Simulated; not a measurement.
# ZrN: vibrational heat capacity

ZrN, cubic, space group Fm3̄m (No. 225); a = 4.559 Å. The phonons behind the curve were computed with PBE+D3(BJ) by density-functional perturbation theory on 4 × 4 × 4 wavevectors, at the computed lattice constants.

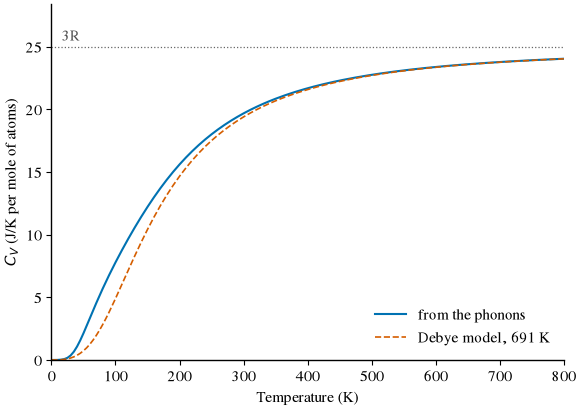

At 300 K the heat capacity is 19.7 J/K per mole of atoms, 79 % of the classical 3R = 24.9. Half of 3R is reached at 153 K and 90 % at 465 K. The highest phonon frequency is 523 cm⁻¹, which corresponds to 752 K: far below that temperature the stiffest modes are hardly excited. The dashed line is a Debye model with 691 K, taken from the second moment of the spectrum. It departs most near 90 K, where it is 3.0 J/K lower than the sum over the computed modes. All of this is harmonic, at constant volume.

Cost of the run (DFPT phonons, PBE+D3(BJ), ZrN, 2 atoms, k-mesh 20×20×20, cutoff 420 eV, q-mesh 4×4×4): 20 min of wall time on 4 threads of Arm Neoverse N1, shared host.
